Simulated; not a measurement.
# Which axis? Three views of YZn

YZn in the orthorhombic space group Cmcm, a = 5.383 Å, b = 7.908 Å and c = 4.395 Å. This is the relaxed structure, by PBEsol.

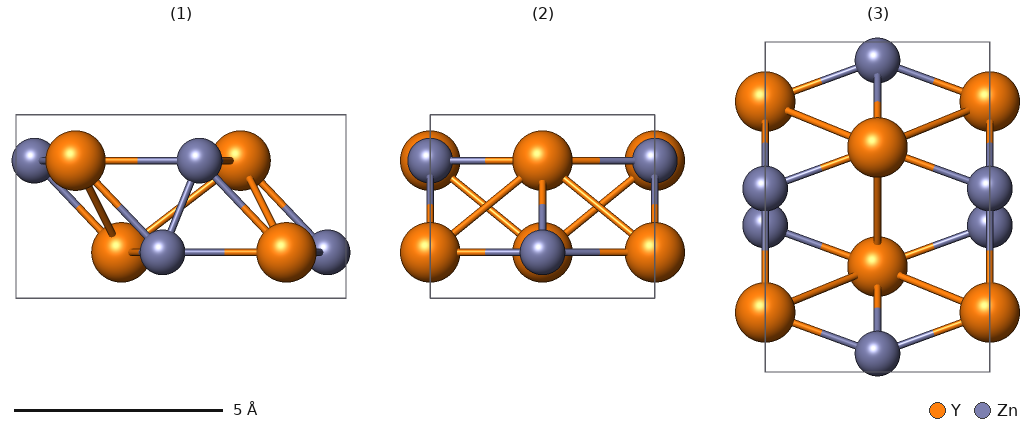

**Panel (1) looks down which axis?** Down a: its outline is spanned by b and c (7.91 by 4.40 Å), which the scale bar confirms.

**Panel (2) looks down which axis?** Down b: its outline is spanned by a and c (5.38 by 4.40 Å), which the scale bar confirms.

**Panel (3) looks down which axis?** Down c: its outline is spanned by a and b (5.38 by 7.91 Å), which the scale bar confirms.

Atoms that lie behind one another merge in such a view: the 12 balls drawn show at 8 places down a, 6 places down b and 12 places down c.

Whether YZn takes this structure at room conditions isn't tested here.

The run (cell relaxation, PBEsol, YZn, 4 atoms, k-mesh 10×10×8, cutoff 420 eV) took 3.1 min on 4 threads of Arm Neoverse V1, shared host.
